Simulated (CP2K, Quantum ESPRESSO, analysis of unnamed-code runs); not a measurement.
**Levels of Cl_i (8-fold void) in LiCl (Fm-3m), rung by rung (CP2K)**

Question: at which Fermi levels does Cl_i (8-fold void) in LiCl (Fm-3m) change its charge, and how much of the answer depends on the basis and the functional? The model is a cell of 64 host atoms with 1 Cl put in.

Main program and level: CP2K 2026.2; CP2K Gaussian and plane waves DFT, PBEsol, SR-DZVP basis, GTH potentials; charged supercells in a uniform background, point-charge correction with alignment at far sites; the defect is named by its starting site, which the atom put in leaves on relaxing, at some charges or all; energies and band edges count from a defect-free reference that was run again at each level.

## Step 1: The starting structure

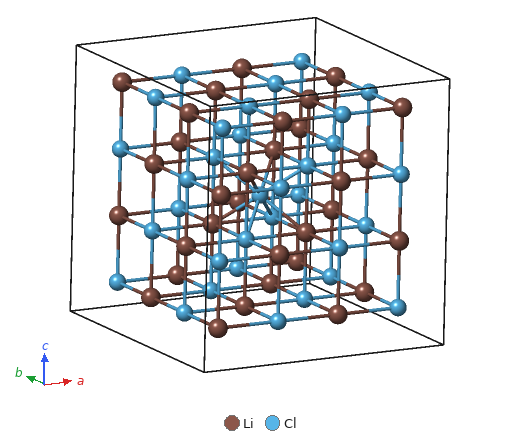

The cell as given, slightly off an axis (lithium brown, chlorine blue).

The cell holds 65 atoms: 32 Li and 33 Cl. Cell: a = 10.168 Å, b = 10.168 Å, c = 10.168 Å, α = 90.0°, β = 90.0°, γ = 90.0°. It derives from LiCl (space group Fm-3m). Nearest the centre at fractional (0.375, 0.375, 0.374): Cl65 at 0.00 Å, Li19 at 2.20 Å, Cl8 at 2.20 Å, Li34 at 2.20 Å, Cl53 at 2.21 Å, Li12 at 2.21 Å, Cl31 at 2.21 Å, Cl46 at 2.21 Å.

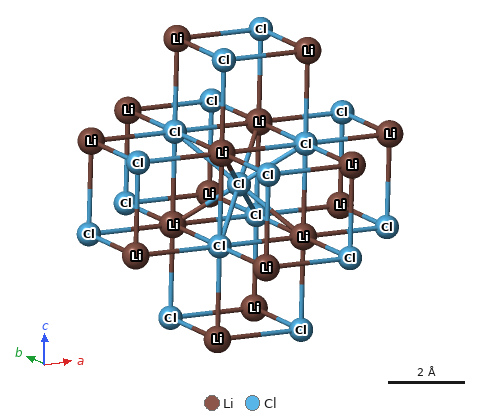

The atoms within 5 Å of the centre.

Screening for the image-charge correction: ε∞ = 3.07, ε0 = 11.73, from a response run on this crystal (DFPT, PBEsol, Quantum ESPRESSO) at that run's own cell.

The cell's shortest repeat is 10.2 Å.

The lattice is that of the generated start and is not relaxed at this level, so the cell is under some stress. The defect cells started from host positions that belonged to a slightly different cell and were relaxed from there (far atoms can keep part of that offset, which is not corrected); the defect-free reference was therefore run again, with its atoms relaxed in this cell from the symmetric sites after random displacements of about 0.02 Å, and all energies, band edges, site potentials and the largest displacements by state count from it. The distances above are those of the first positions.

## Step 2: Band edges

Levels are counted from the valence top, which comes from the defect-free supercell, zone centre alone; the energy of the host comes from the defect-free supercell at the defects' own k-points, so that the host's part of the sampling error cancels.

The reference run again (same program, basis, grids and k-point as the defect cells; input and log not shown here) gives a total energy of -19569.830 eV, 0.009 eV below the mismatched cell, a highest filled level at 0.682 eV and a lowest empty one at 6.890 eV on its own zero.

The gap at this level is 6.21 eV.

Test of the sampling: at the zone centre alone the host's energy lies 8 meV an atom above its value on a dense mesh of the primitive cell, both taken in plane waves, close enough for the relaxations.

## Step 3: Relaxing each charge state

Each state starts from the atoms near the defect displaced at random, so that no symmetry of the ideal site is imposed. An odd electron count needs spin polarisation, and the total moment is held fixed to keep the state apart from its neighbours in spin. Charge −1 is shown in full.

Contents of defect.inp:

```
&GLOBAL
  PROJECT defect
  RUN_TYPE GEO_OPT
  PRINT_LEVEL LOW
&END GLOBAL
&FORCE_EVAL
  METHOD QS
  &DFT
    BASIS_SET_FILE_NAME BASIS_MOLOPT
    POTENTIAL_FILE_NAME GTH_POTENTIALS
    CHARGE -1
    &MGRID
      CUTOFF 500
      REL_CUTOFF 45
      NGRIDS 5
    &END MGRID
    &QS
      METHOD GPW
      EPS_DEFAULT 1.0E-10
      EXTRAPOLATION USE_PREV_P
    &END QS
    &SCF
      SCF_GUESS ATOMIC
      EPS_SCF 1.0E-5
      MAX_SCF 150
      ADDED_MOS 16
      CHOLESKY OFF
      EPS_EIGVAL 1.0E-7
      &DIAGONALIZATION ON
        ALGORITHM STANDARD
      &END DIAGONALIZATION
      &MIXING ON
        METHOD BROYDEN_MIXING
        ALPHA 0.4
        BETA 1.5
        NBUFFER 8
      &END MIXING
      &SMEAR ON
        METHOD FERMI_DIRAC
        ELECTRONIC_TEMPERATURE [K] 116.045
      &END SMEAR
    &END SCF
    &XC
      &XC_FUNCTIONAL
        &GGA_X_PBE_SOL
        &END GGA_X_PBE_SOL
        &GGA_C_PBE_SOL
        &END GGA_C_PBE_SOL
      &END XC_FUNCTIONAL
    &END XC
    &PRINT
      &KPOINTS ON
      &END KPOINTS
      &MULLIKEN ON
        &EACH
          QS_SCF 0
          GEO_OPT 0
          CELL_OPT 0
          MD 0
        &END EACH
        ADD_LAST NUMERIC
      &END MULLIKEN
      &MO ON
        ENERGIES T
        OCCUPATION_NUMBERS T
        &EACH
          QS_SCF 0
          GEO_OPT 0
          CELL_OPT 0
          MD 0
        &END EACH
        ADD_LAST NUMERIC
      &END MO
      &E_DENSITY_CUBE ON
        STRIDE 2 2 2
        &EACH
          QS_SCF 0
          GEO_OPT 0
          CELL_OPT 0
          MD 0
        &END EACH
        ADD_LAST NUMERIC
      &END E_DENSITY_CUBE
      &V_HARTREE_CUBE ON
        STRIDE 2 2 2
        &EACH
          QS_SCF 0
          GEO_OPT 0
          CELL_OPT 0
          MD 0
        &END EACH
        ADD_LAST NUMERIC
      &END V_HARTREE_CUBE
    &END PRINT
  &END DFT
  &SUBSYS
    &CELL
      A 10.1684892000 0.0000000000 0.0000000000
      B 0.0000000000 10.1684892000 0.0000000000
      C 0.0000000000 0.0000000000 10.1684892000
      PERIODIC XYZ
    &END CELL
    &COORD
      Li  -0.0102277375 -0.0077383156 -0.0096362375
      Li  0.0120495237 2.5565639779 2.5829198911
      Li  2.5253024812 -0.0189644184 2.4909141162
      Li  2.5419240130 2.5726403152 -0.0521975217
      Cl  -0.0121537375 -0.0048553156 2.5373367625
      Cl  -0.0056787375 2.5427736844 -0.0104212375
      Cl  2.5374242625 -0.0098263156 -0.0085922375
      Cl  2.5502520040 2.5055050319 2.5028035942
      Li  -0.0105817375 -0.0153183156 5.0886337625
      Li  -0.0073687375 2.5364346844 7.6343077625
      Li  2.5339572625 -0.0116773156 7.6322627625
      Li  2.5044593554 2.5518326443 5.1114726337
      Cl  -0.0108247375 -0.0087563156 7.6360807625
      Cl  -0.0181569891 2.5398339525 5.0412151699
      Cl  2.5288999399 0.0071123674 5.1320693082
      Cl  2.5541244424 2.4934001627 7.6121702078
      Li  -0.0073087375 5.0904656844 -0.0063182375
      Li  -0.0128147375 7.6334016844 2.5387007625
      Li  2.5558082429 5.0967281320 2.4989722598
      Li  2.5405082625 7.6344466844 -0.0073902375
      Cl  -0.0260732508 5.1325723725 2.5521005209
      Cl  -0.0066917375 7.6347656844 -0.0083462375
      Cl  2.5080072270 5.0536525844 -0.0213290577
      Cl  2.5369183135 7.6076515502 2.5812963141
      Li  -0.0205780069 5.0591249290 5.0508587191
      Li  -0.0063627375 7.6328126844 7.6346417625
      Li  2.4991008714 5.1057575896 7.6393797300
      Li  2.5707828140 7.6543453945 5.0572119260
      Cl  -0.0072657375 5.0835626844 7.6380887625
      Cl  -0.0082257375 7.6337836844 5.0853777625
      Cl  2.5057385478 5.1240679343 5.0882041843
      Cl  2.5394242625 7.6350326844 7.6357337625
      Li  5.0806142625 -0.0078313156 -0.0089772375
      Li  5.0570230600 2.5451850546 2.5735179650
      Li  7.6283982625 -0.0012783156 2.5379747625
      Li  7.6361452625 2.5456506844 -0.0117152375
      Cl  5.1126241518 -0.0261551081 2.5744121267
      Cl  5.0735274726 2.5408622166 -0.0621012563
      Cl  7.6330522625 -0.0075863156 -0.0106852375
      Cl  7.5999071590 2.5322461988 2.5717894143
      Li  5.0611746380 -0.0356554191 5.0477438718
      Li  5.0677604001 2.5661640990 7.6637307787
      Li  7.6275272625 -0.0091283156 7.6376177625
      Li  7.6103895983 2.5450835943 5.1176855744
      Cl  5.0835692625 -0.0109273156 7.6359517625
      Cl  5.0834367342 2.5852455515 5.0857777327
      Cl  7.6350942625 -0.0087613156 5.0861307625
      Cl  7.6388462625 2.5387186844 7.6349107625
      Li  5.0388073206 5.0736999909 -0.0020100856
      Li  5.0818715621 7.5861811858 2.5417043160
      Li  7.6209969186 5.0668210773 2.5807749184
      Li  7.6316322625 7.6414356844 -0.0068652375
      Cl  5.0764274557 5.1314062192 2.5665820750
      Cl  5.0857902625 7.6370236844 -0.0060942375
      Cl  7.6323872625 5.0941796844 -0.0055182375
      Cl  7.6351832625 7.6385236844 2.5382747625
      Li  5.0889587885 5.1159931631 5.0579532828
      Li  5.0858402625 7.6323866844 7.6344037625
      Li  7.6385542625 5.0882826844 7.6400667625
      Li  7.6336482625 7.6333366844 5.0828207625
      Cl  5.0662715950 5.0711339138 7.6784473472
      Cl  5.1046834033 7.6403340606 5.1333055146
      Cl  7.6272830971 5.1360910646 5.0882320990
      Cl  7.6350022625 7.6347256844 7.6331747625
      Cl  3.7797896326 3.7786779636 3.8265393328
    &END COORD
    &KIND Li
      BASIS_SET DZVP-MOLOPT-SR-GTH-q3
      POTENTIAL GTH-PBE-q3
    &END KIND
    &KIND Cl
      BASIS_SET DZVP-MOLOPT-SR-GTH-q7
      POTENTIAL GTH-PBE-q7
    &END KIND
    &PRINT
      &ATOMIC_COORDINATES ON
      &END ATOMIC_COORDINATES
      &CELL ON
      &END CELL
    &END PRINT
  &END SUBSYS
  &PRINT
    &FORCES ON
    &END FORCES
  &END PRINT
&END FORCE_EVAL
&MOTION
  &GEO_OPT
    OPTIMIZER BFGS
    MAX_ITER 80
    MAX_FORCE [eV*angstrom^-1] 0.04
    RMS_FORCE [eV*angstrom^-1] 0.04
    MAX_DR 5.0E-2
    RMS_DR 3.0E-2
  &END GEO_OPT
  &PRINT
    &TRAJECTORY ON
    &END TRAJECTORY
    &CELL ON
    &END CELL
    &FORCES ON
    &END FORCES
    &RESTART OFF
    &END RESTART
    &RESTART_HISTORY OFF
    &END RESTART_HISTORY
  &END PRINT
&END MOTION
```

Run with:

```
$ OMP_NUM_THREADS=1 cp2k.psmp -i defect.inp -o defect.out
```

Numbers of over 12 decimals in the logs are rounded to 6 here.

Log:

```text
CP2K| version string:                                       CP2K version 2026.2
 CP2K| Input file name                                                defect.inp

[...]
GLOBAL| Basis set file name                                        BASIS_MOLOPT
 GLOBAL| Potential file name                                      GTH_POTENTIALS
[...]
GLOBAL| Project name                                                     defect
 GLOBAL| Run type                                                        GEO_OPT
[...]
GLOBAL| Total number of message passing processes                             1
 GLOBAL| Number of threads for this process                                    1
[...]
CELL| Volume [angstrom^3]:                                          1051.403201
 CELL| Vector a [angstrom]:      10.168     0.000     0.000   |a| =    10.168489
 CELL| Vector b [angstrom]:       0.000    10.168     0.000   |b| =    10.168489
 CELL| Vector c [angstrom]:       0.000     0.000    10.168   |c| =    10.168489
 CELL| Angle (b,c), alpha [degree]:                                    90.000000
 CELL| Angle (a,c), beta  [degree]:                                    90.000000
 CELL| Angle (a,b), gamma [degree]:                                    90.000000
 CELL| Numerically orthorhombic:                                             YES
 CELL| Periodicity                                                           XYZ

[...]
TOTAL NUMBERS AND MAXIMUM NUMBERS

  Total number of            - Atomic kinds:                                   2
                             - Atoms:                                         65
                             - Shell sets:                                    65
                             - Shells:                                       293
                             - Primitive Cartesian functions:                292
                             - Cartesian basis functions:                    654
                             - Spherical basis functions:                    621

  Maximum angular momentum of- Orbital basis functions:                        2
                             - Local part of the GTH pseudopotential:          6
                             - Non-local part of the GTH pseudopotential:      2

 MODULE QUICKSTEP: ATOMIC COORDINATES IN ANGSTROM

   Atom Kind Element         X             Y             Z       Z(eff)     Mass
[... as in the input ...]

 SCF PARAMETERS         Density guess:                                    ATOMIC
                        --------------------------------------------------------
                        max_scf:                                             150
                        max_scf_history:                                       0
                        max_diis:                                              4
                        --------------------------------------------------------
                        eps_scf:                                        1.00E-05
                        eps_scf_history:                                0.00E+00
                        eps_diis:                                       1.00E-01
                        eps_eigval:                                     1.00E-07
                        --------------------------------------------------------
                        level_shift [a.u.]:                             0.000000
                        added MOs                                        16    0
                        --------------------------------------------------------
                        Mixing method:                            BROYDEN_MIXING
                                                charge density mixing in g-space
                        --------------------------------------------------------
                        Smear method:                                FERMI_DIRAC
                        Electronic temperature [K]:                        116.0
                        Electronic temperature [a.u.]:                  3.67E-04
                        Accuracy threshold:                             1.00E-10
                        --------------------------------------------------------
                        No outer SCF

 BFGS| Use rational function optimization for step estimation:                NO
 BFGS| Use model Hessian for initial guess:                                  YES
 BFGS| Restart Hessian:                                                       NO
 BFGS| Trust radius:                                                       0.472

[...]
***                     STARTING GEOMETRY OPTIMIZATION                      ***
 ***                                   BFGS                                  ***
[...]
Extrapolation method: initial_guess

 Number of electrons:                                                        328
 Number of occupied orbitals:                                                164
 Number of molecular orbitals:                                               180

 Number of orbital functions:                                                621
 Number of independent orbital functions:                                    621

 SCF WAVEFUNCTION OPTIMIZATION

  Step     Update method    Convergence         Total energy    Change
[...]
OPT| Maximum step size is converged                                         YES
 OPT|
 OPT| RMS step size                                                 0.0074970213
 OPT| Convergence limit for RMS step size                           0.0300000000
 OPT| RMS step size is converged                                             YES
 OPT|
 OPT| Maximum gradient                                              0.0006077062
 OPT| Convergence limit for maximum gradient                        0.0007778762
 OPT| Maximum gradient is converged                                          YES
 OPT|
 OPT| RMS gradient                                                  0.0002201443
 OPT| Convergence limit for RMS gradient                            0.0007778762
 OPT| RMS gradient is converged                                              YES
 OPT| **************************************************************************

[...]
***                    GEOMETRY OPTIMIZATION COMPLETED                      ***
[...]
write_final_structure: Optimization converged, writing XYZ file gladly:
  defect-FINAL-1_6.xyz

 write_final_structure: Optimization converged, writing CIF file gladly:
  defect-FINAL-1_6.cif

 write_final_structure: Done!

                    Reevaluating energy at the minimum

 Extrapolation method: previous_p

 Number of electrons:                                                        328
 Number of occupied orbitals:                                                164
 Number of molecular orbitals:                                               180

 Number of orbital functions:                                                621
 Number of independent orbital functions:                                    621

 SCF WAVEFUNCTION OPTIMIZATION

  Step     Update method    Convergence         Total energy    Change
  ------------------------------------------------------------------------------
     1 Broy./Diag. 0.40E+00     0.00002684      -733.9102701345 -7.34E+02
     2 Broy./Diag. 0.40E+00     0.00000310      -733.9102477360  2.24E-05

  *** SCF run converged in     2 steps ***

  Electronic density on regular grids:       -327.9999999998        0.0000000002
  Core density on regular grids:              326.9999999630       -0.0000000370
  Total charge density on r-space grids:       -1.0000000369
  Total charge density g-space grids:          -1.0000000369

  Overlap energy of the core charge distribution:               3.48e-12
  Self energy of the core charge distribution:              -1315.662587
  Core Hamiltonian energy:                                    268.473441
  Hartree energy:                                             467.415859
  Exchange-correlation energy:                               -154.136960
  Electronic entropic energy:                                  -0.000000
  Fermi energy:                                                 0.247140

  Total energy:                                              -733.910248
  Total energy (extrapolated to T->0):                       -733.910248

 MO| EIGENVALUES AND OCCUPATION NUMBERS
 MO|
 MO|  Index      Eigenvalue [a.u.]        Eigenvalue [eV]             Occupation
 [... lower levels ...]
 MO|    155               0.030933               0.841743               2.000000
 MO|    156               0.033199               0.903386               2.000000
 MO|    157               0.033314               0.906519               2.000000
 MO|    158               0.033698               0.916968               2.000000
 MO|    159               0.034053               0.926639               2.000000
 MO|    160               0.034170               0.929807               2.000000
 MO|    161               0.034832               0.947840               2.000000
 MO|    162               0.072857               1.982544               2.000000
 MO|    163               0.075751               2.061299               2.000000
 MO|    164               0.077312               2.103771               2.000000
[...]
MO|    176               0.332547               9.049076               0.000000
 MO|    177               0.332773               9.055215               0.000000
 MO|    178               0.336359               9.152782               0.000000
 MO|    179               0.336866               9.166577               0.000000
 MO|    180               0.337064               9.171977               0.000000
 MO| Sum:                                                             328.000000
 MO| E(Fermi):            0.247140 a.u.          6.725025 eV
 MO| Band gap:            0.181545 a.u.          4.940102 eV

 The electron density is written in Cube    file format to the file:

 defect-ELECTRON_DENSITY-1_6.cube

 !-----------------------------------------------------------------------------!
                     Mulliken Population Analysis

 #  Atom  Element  Kind  Atomic population                           Net charge
       1     Li       1          2.540200                              0.459800
       2     Li       1          2.581744                              0.418256
       3     Li       1          2.585973                              0.414027
       4     Li       1          2.587080                              0.412920
       5     Cl       2          7.441022                             -0.441022
       6     Cl       2          7.440575                             -0.440575
       7     Cl       2          7.440109                             -0.440109
       8     Cl       2          7.434144                             -0.434144
       9     Li       1          2.595189                              0.404811
      10     Li       1          2.594579                              0.405421
[...]
61     Cl       2          7.458666                             -0.458666
      62     Cl       2          7.458483                             -0.458483
      63     Cl       2          7.458609                             -0.458609
      64     Cl       2          7.448131                             -0.448131
      65     Cl       2          7.468306                             -0.468306
 # Total charge                            328.000000                 -1.000000

 !-----------------------------------------------------------------------------!

 ENERGY| Total FORCE_EVAL ( QS ) energy [hartree]           -733.910248
```

It took 12 min on 1 thread of Arm Neoverse V2, shared host; peak memory 2.1 GiB.

The steps and moves of this run count from the displaced start.

[end of part 1 of 2]

[Logs are printed without paths, hosts, clocks, repeated set-up lines and the standing remarks that a program may print on its own settings, such as how far it seeks lower states.]

[Hosts, paths, dates, database ids (printed as entryN), source tags and the programs' standing remarks are cut or masked in the printed files.]

[For some hosts the program warned that the k-mesh of the response run may be too coarse for force constants and the static dielectric constant; such warnings are not shown here.]

[Charge tables in the logs are Mulliken or Hirshfeld populations, whose sizes and signs can differ; where basis functions stand at a vacancy, SIESTA counts their charge against the missing atom's valence.]

[In relaxation paths of CP2K, step 0 can be the structure after the first move, since the trajectory file begins there, and the last row can be the final structure solved once more.]

[This study's Quantum ESPRESSO runs used version 7.5.]
